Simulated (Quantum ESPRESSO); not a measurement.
# Collinear magnetic orders of EuMoO3 with Quantum ESPRESSO, part 2 of 3

Aim: find out which collinear order of EuMoO3 costs least.

Quantum ESPRESSO 7.5; PBE with U = 6 eV on Eu f and U = 2 eV on Mo d (atomic projectors); plane waves with SSSP 1.3 efficiency PBE potentials, no spin-orbit coupling.

So far, absolute magnetization (μB): step 2 (run 1, typed as ferro ++) 8.94.

## Step 3: Run 2 (ferri +−)

Contents of pw.py:

```python
from ase import Atoms
from ase.calculators.espresso import Espresso, EspressoProfile

atoms = Atoms(['Eu', 'Mo', 'O', 'O', 'O'],
    cell=[[4.100221, 0.0, 0.0],
         [0.0, 4.100221, 0.0],
         [0.0, 0.0, 4.100221]],
    scaled_positions=[[0.0, 0.0, 0.0],
         [0.5, 0.5, 0.5],
         [0.5, 0.5, 0.0],
         [0.5, 0.0, 0.5],
         [0.0, 0.5, 0.5]],
    pbc=True,
    magmoms=[7.0, -2.0, 0.0, 0.0, 0.0])
input_data = {
    'control': {'calculation': 'scf', 'prefix': 'pwscf', 'outdir': './tmp', 'disk_io': 'nowf'},
    'system': {'ecutwfc': 60.0, 'ecutrho': 440.0, 'nbnd': 36, 'occupations': 'smearing', 'smearing': 'fd', 'degauss': 0.00734986, 'nspin': 2},
    'electrons': {'conv_thr': 1e-08, 'electron_maxstep': 150, 'mixing_beta': 0.3},
}
atoms.calc = Espresso(
    profile=EspressoProfile(command='mpirun -n 2 pw.x -nk 2', pseudo_dir='pseudo'),
    pseudopotentials={'O': 'O.pbe-n-kjpaw_psl.0.1.UPF', 'Eu': 'Eu.paw.z_17.atompaw.wentzcovitch.v1.2.upf', 'Mo': 'Mo_ONCV_PBE-1.0.oncvpsp.upf'},
    input_data=input_data,
    kpts=(6, 6, 6),
    koffset=(0, 0, 0),
    additional_cards=['HUBBARD {atomic}', 'U Eu-4f 6.0000', 'U Mo-4d 2.0000'])
energy = atoms.get_potential_energy(force_consistent=True)
print(f'free energy: {energy:.6f} eV')
print('site moments (muB):', atoms.get_magnetic_moments().round(3))
```

Contents of espresso.pwi:

```
&CONTROL
   calculation      = 'scf'
   outdir           = './tmp'
   prefix           = 'pwscf'
   disk_io          = 'nowf'
   pseudo_dir       = 'pseudo'
/
&SYSTEM
   nbnd             = 36
   ecutwfc          = 60.0
   ecutrho          = 440.0
   occupations      = 'smearing'
   degauss          = 0.00734986
   smearing         = 'fd'
   nspin            = 2
   starting_magnetization(1) = 7.0
   starting_magnetization(2) = -2.0
   starting_magnetization(3) = 0.0
   ntyp             = 3
   nat              = 5
   ibrav            = 0
/
&ELECTRONS
   electron_maxstep = 150
   conv_thr         = 1e-08
   mixing_beta      = 0.3
/
&IONS
/
&CELL
/
&FCP
/
&RISM
/
ATOMIC_SPECIES
Eu  151.964 Eu.paw.z_17.atompaw.wentzcovitch.v1.2.upf
Mo  95.95 Mo_ONCV_PBE-1.0.oncvpsp.upf
O  15.999 O.pbe-n-kjpaw_psl.0.1.UPF

K_POINTS automatic
6 6 6  0 0 0

CELL_PARAMETERS angstrom
4.10022100000000 0.00000000000000 0.00000000000000
0.00000000000000 4.10022100000000 0.00000000000000
0.00000000000000 0.00000000000000 4.10022100000000

ATOMIC_POSITIONS angstrom
Eu  0.0000000000 0.0000000000 0.0000000000  
Mo  2.0501105000 2.0501105000 2.0501105000  
O  2.0501105000 2.0501105000 0.0000000000  
O  2.0501105000 0.0000000000 2.0501105000  
O  0.0000000000 2.0501105000 2.0501105000  

HUBBARD {atomic}
U Eu-4f 6.0000
U Mo-4d 2.0000
```

On the command line:

```bash
OMP_NUM_THREADS=1 python3 pw.py > pw.log
```

Log:

```text
[banner, memory and clock lines left out]
AssertionError: ((2, 0), 20)
(pw.x finished, but the reader of ASE stopped at the Hubbard occupations in its output; the numbers below come from pw.x itself.)

--- espresso.pwo ---
Program PWSCF v.7.5 starts

Warning: card &CELL ignored
Warning: card &FCP ignored
Warning: card &RISM ignored

     file Eu.paw.z_17.atompaw.wentzcovitch.v1.2.upf: wavefunction(s)  6S 0P 5D 0D 4F 0F renormalized
     file O.pbe-n-kjpaw_psl.0.1.UPF: wavefunction(s)  2P renormalized
     Message from routine setup:
     using ibrav=0 with symmetry is DISCOURAGED, use correct ibrav instead

     bravais-lattice index     =            0
     lattice parameter (alat)  =       7.7483  a.u.
     unit-cell volume          =     465.1772 (a.u.)^3
     number of atoms/cell      =            5
     number of atomic types    =            3
     number of electrons       =        49.00
     number of Kohn-Sham states=           36
     kinetic-energy cutoff     =      60.0000  Ry
     charge density cutoff     =     440.0000  Ry
     scf convergence threshold =      1.0E-08
     mixing beta               =       0.3000
     number of iterations used =            8  plain     mixing
     Exchange-correlation= SLA  PW   PBX  PBC
                           (   1   4   3   4   0   0   0)
     Hubbard projectors: atomic
     Hubbard parameters of DFT+U (Dudarev formulation) in eV:
     U(Eu-4f) =  6.0000
     U(Mo-4d) =  2.0000

     Internal variables: lda_plus_u =T, lda_plus_u_kind = 0

     Internal variables: orbital_resolved =F, hub_pot_fix =F, apply_U = F

     celldm(1)=   7.748295  celldm(2)=   0.000000  celldm(3)=   0.000000
     celldm(4)=   0.000000  celldm(5)=   0.000000  celldm(6)=   0.000000

     crystal axes: (cart. coord. in units of alat)
               a(1) = (   1.000000   0.000000   0.000000 )
               a(2) = (   0.000000   1.000000   0.000000 )
               a(3) = (   0.000000   0.000000   1.000000 )

     reciprocal axes: (cart. coord. in units 2 pi/alat)
               b(1) = (  1.000000  0.000000  0.000000 )
               b(2) = (  0.000000  1.000000  0.000000 )
               b(3) = (  0.000000  0.000000  1.000000 )

     PseudoPot. # 1 for Eu read from file:
     Eu.paw.z_17.atompaw.wentzcovitch.v1.2.upf
     Pseudo is Projector augmented-wave + core cor, Zval = 17.0

     PseudoPot. # 2 for Mo read from file:
     Mo_ONCV_PBE-1.0.oncvpsp.upf
     Pseudo is Norm-conserving, Zval = 14.0

     PseudoPot. # 3 for O  read from file:
     O.pbe-n-kjpaw_psl.0.1.UPF
     Pseudo is Projector augmented-wave + core cor, Zval =  6.0

     atomic species   valence    mass     pseudopotential
     Eu               17.00   151.96400     Eu( 1.00)
     Mo               14.00    95.95000     Mo( 1.00)
     O                 6.00    15.99900     O ( 1.00)

     Starting magnetic structure
     atomic species   magnetization
     Eu              0.412
     Mo             -0.143
     O               0.000

     48 Sym. Ops., with inversion, found

   Cartesian axes

     site n.     atom                  positions (alat units)
         1        Eu     tau(   1) = (   0.0000000   0.0000000   0.0000000  )
         2        Mo     tau(   2) = (   0.5000000   0.5000000   0.5000000  )
         3        O      tau(   3) = (   0.5000000   0.5000000   0.0000000  )
         4        O      tau(   4) = (   0.5000000   0.0000000   0.5000000  )
         5        O      tau(   5) = (   0.0000000   0.5000000   0.5000000  )

     number of k points=    20  Fermi-Dirac smearing, width (Ry)=  0.0073
                       cart. coord. in units 2pi/alat
        k(    1) = (   0.0000000   0.0000000   0.0000000), wk =   0.0046296
        k(    2) = (   0.0000000   0.0000000   0.1666667), wk =   0.0277778
        k(    3) = (   0.0000000   0.0000000   0.3333333), wk =   0.0277778
        k(    4) = (   0.0000000   0.0000000  -0.5000000), wk =   0.0138889
        k(    5) = (   0.0000000   0.1666667   0.1666667), wk =   0.0555556
        [... 15 further k-points ...]

     Dense  grid:    72599 G-vectors     FFT dimensions: (  54,  54,  54)

     Smooth grid:    29039 G-vectors     FFT dimensions: (  40,  40,  40)

     Generating pointlists ...
     new r_m :   0.2917 (alat units)  2.2600 (a.u.) for type    1
     new r_m :   0.2062 (alat units)  1.5981 (a.u.) for type    2
     new r_m :   0.2062 (alat units)  1.5981 (a.u.) for type    3

     Initial potential from superposition of free atoms

     starting charge      48.9943, renormalised to      49.0000

     STARTING HUBBARD OCCUPATIONS:

     =================== HUBBARD OCCUPATIONS ===================
     ------------------------ ATOM    1 ------------------------
     Tr[ns(  1)] (up, down, total) =   6.00000  0.00000  6.00000
     Atomic magnetic moment for atom   1 =   6.00000
     [... lines left out ...]
     ------------------------ ATOM    2 ------------------------
     Tr[ns(  2)] (up, down, total) =   0.00000  4.00000  4.00000
     Atomic magnetic moment for atom   2 =  -4.00000
     [... lines left out ...]
     Number of occupied Hubbard levels =   10.0000

     Atomic wfc used for Hubbard projectors are NOT orthogonalized

     Starting wfcs are   54 randomized atomic wfcs
     Checking if some PAW data can be deallocated...

     Self-consistent Calculation

     iteration #  1     ecut=    60.00 Ry     beta= 0.30
     Davidson diagonalization with overlap
     ethr =  1.00E-02,  avg # of iterations =  2.0

     =================== HUBBARD OCCUPATIONS ===================
     ------------------------ ATOM    1 ------------------------
     Tr[ns(  1)] (up, down, total) =   7.00093  0.01834  7.01926
     Atomic magnetic moment for atom   1 =   6.98259
     [... lines left out ...]
     ------------------------ ATOM    2 ------------------------
     Tr[ns(  2)] (up, down, total) =   1.38442  3.24939  4.63381
     Atomic magnetic moment for atom   2 =  -1.86498
     [... lines left out ...]
     Number of occupied Hubbard levels =   11.6531

     total energy              =    -904.46183915 Ry
     estimated scf accuracy    <       1.69876695 Ry

     total magnetization       =     5.02 Bohr mag/cell
     absolute magnetization    =     9.09 Bohr mag/cell

     iteration #  2     ecut=    60.00 Ry     beta= 0.30
     Davidson diagonalization with overlap
     ethr =  3.47E-03,  avg # of iterations =  2.5

     total energy              =    -904.82150466 Ry
     estimated scf accuracy    <       0.17597118 Ry

     total magnetization       =     5.28 Bohr mag/cell
     absolute magnetization    =     8.92 Bohr mag/cell

     [... further iterations left out ...]

     iteration # 14     ecut=    60.00 Ry     beta= 0.30
     Davidson diagonalization with overlap
     ethr =  7.54E-11,  avg # of iterations =  3.0

     total energy              =    -904.90134683 Ry
     estimated scf accuracy    <       0.00000001 Ry

     total magnetization       =     5.09 Bohr mag/cell
     absolute magnetization    =     8.91 Bohr mag/cell

     iteration # 15     ecut=    60.00 Ry     beta= 0.30
     Davidson diagonalization with overlap
     ethr =  3.03E-11,  avg # of iterations =  2.5

     Magnetic moment per site  (integrated on atomic sphere of radius R)
     atom   1 (R=0.292)  charge= 14.4855  magn=  6.8476
     atom   2 (R=0.206)  charge=  9.3349  magn= -1.0710
     atom   3 (R=0.206)  charge=  5.6001  magn= -0.0470
     atom   4 (R=0.206)  charge=  5.6001  magn= -0.0470
     atom   5 (R=0.206)  charge=  5.6001  magn= -0.0470

     End of self-consistent calculation

     =================== HUBBARD OCCUPATIONS ===================
     ------------------------ ATOM    1 ------------------------
     Tr[ns(  1)] (up, down, total) =   6.94773  0.01714  6.96488
     Atomic magnetic moment for atom   1 =   6.93059
     [... lines left out ...]
     ------------------------ ATOM    2 ------------------------
     Tr[ns(  2)] (up, down, total) =   2.02276  3.58134  5.60410
     Atomic magnetic moment for atom   2 =  -1.55858
     [... lines left out ...]
     Number of occupied Hubbard levels =   12.5690

     [... lines left out ...]
     the Fermi energy is    13.2894 ev

!    total energy              =    -904.90134683 Ry
     estimated scf accuracy    <          2.4E-10 Ry
     smearing contrib. (-TS)   =      -0.00460282 Ry
     internal energy E=F+TS    =    -904.89674401 Ry

     The total energy is F=E-TS. E is the sum of the following terms:
     one-electron contribution =    -119.79796010 Ry
     hartree contribution      =      94.18437941 Ry
     xc contribution           =     -59.37821178 Ry
     ewald contribution        =    -334.90164272 Ry
     Hubbard energy            =       0.16778589 Ry
     one-center paw contrib.   =    -485.17109472 Ry

     total magnetization       =     5.09 Bohr mag/cell
     absolute magnetization    =     8.91 Bohr mag/cell

     convergence has been achieved in  15 iterations
```

Run time: 96 s. Hardware: 2 MPI ranks of Arm Neoverse V2, shared host; peak memory 1.1 GiB.

Spin moment in the atom's sphere by atom:

```csv
atom,spin moment in the atom's sphere (μB)
Eu1,6.85
Mo2,-1.07
O3,-0.05
O4,-0.05
O5,-0.05
```

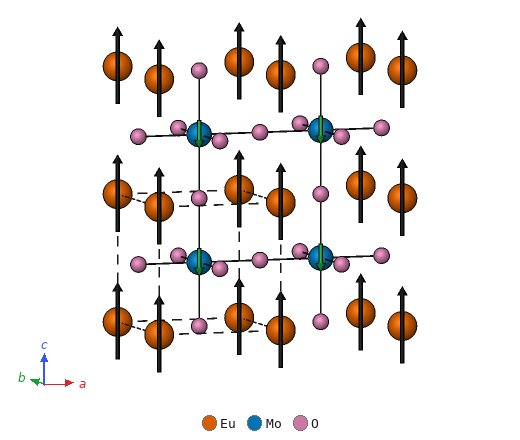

Spin moment in the atom's sphere as arrows, the longest 6.85 μB. Up and down stand for the sign. Arrows give size and sign along the axis of quantisation, drawn up and down the page. Each arrow also spans its atom, so small moments look longer than they are. The two directions have two colours. 2×1×2 cells are drawn. Some periodic images of atoms are drawn too.

Read from the output:

| Property | Result |
| --- | --- |
| smearing term TS | 0.06262 eV |
| magnetization | 5.089 μB |
| absolute magnetization | 8.908 μB |
| final state | ferrimagnetic |

## Step 4: Run 3 (no spin polarisation)

Edit pw.py of step 3 so:

```diff
@@ -12,7 +12,6 @@
          [0.0, 0.5, 0.5]],
-    pbc=True,
-    magmoms=[7.0, -2.0, 0.0, 0.0, 0.0])
+    pbc=True)
 input_data = {
     'control': {'calculation': 'scf', 'prefix': 'pwscf', 'outdir': './tmp', 'disk_io': 'nowf'},
-    'system': {'ecutwfc': 60.0, 'ecutrho': 440.0, 'nbnd': 36, 'occupations': 'smearing', 'smearing': 'fd', 'degauss': 0.00734986, 'nspin': 2},
+    'system': {'ecutwfc': 60.0, 'ecutrho': 440.0, 'nbnd': 34, 'occupations': 'smearing', 'smearing': 'fd', 'degauss': 0.00734986},
     'electrons': {'conv_thr': 1e-08, 'electron_maxstep': 150, 'mixing_beta': 0.3},
@@ -28,2 +27 @@
 print(f'free energy: {energy:.6f} eV')
-print('site moments (muB):', atoms.get_magnetic_moments().round(3))
```

On the command line:

```bash
OMP_NUM_THREADS=1 python3 pw.py > pw.log
```

Log:

```text
     [... lines left out ...]
AssertionError: ((2, 0), 20)
(pw.x finished, but the reader of ASE stopped at the Hubbard occupations in its output; the numbers below come from pw.x itself.)
--- espresso.pwo ---
Program PWSCF v.7.5 starts
     [... lines left out ...]
     number of atoms/cell      =            5
     [... lines left out ...]
     number of electrons       =        49.00
     number of Kohn-Sham states=           34
     kinetic-energy cutoff     =      60.0000  Ry
     charge density cutoff     =     440.0000  Ry
     scf convergence threshold =      1.0E-08
     [... lines left out ...]
     48 Sym. Ops., with inversion, found
     [... lines left out ...]
     number of k points=    20  Fermi-Dirac smearing, width (Ry)=  0.0073
     [... lines left out ...]
     iteration # 30     ecut=    60.00 Ry     beta= 0.30
     [... lines left out ...]
     Tr[ns(  1)] =   6.88857
     [... lines left out ...]
     Tr[ns(  2)] =   5.77729
     [... lines left out ...]
     the Fermi energy is    13.7344 ev
!    total energy              =    -904.17051684 Ry
     estimated scf accuracy    <          3.8E-09 Ry
     smearing contrib. (-TS)   =      -0.02530513 Ry
     [... lines left out ...]
     convergence has been achieved in  30 iterations
```

Wall time 88 s (2 MPI ranks); peak memory 0.97 GiB.

Read from the output:

```
smearing term TS : 0.3443 eV
final state      : non-magnetic (no spin polarisation)
```

(Continued in part 3 of 3.)

[Logs and program files are shortened in this print: banners, set-up blocks, solver, clock and traceback lines can be left out without a mark of their own.]

[Logs are printed without paths, hosts, clocks, repeated set-up lines and the standing remarks that a program may print on its own settings, such as how far it seeks lower states.]

[Hosts, paths, dates, database ids (printed as entryN), source tags and the programs' standing remarks are cut or masked in the printed files.]

[Where a cell is said to come from a database of computed structures, the database is the Materials Project.]
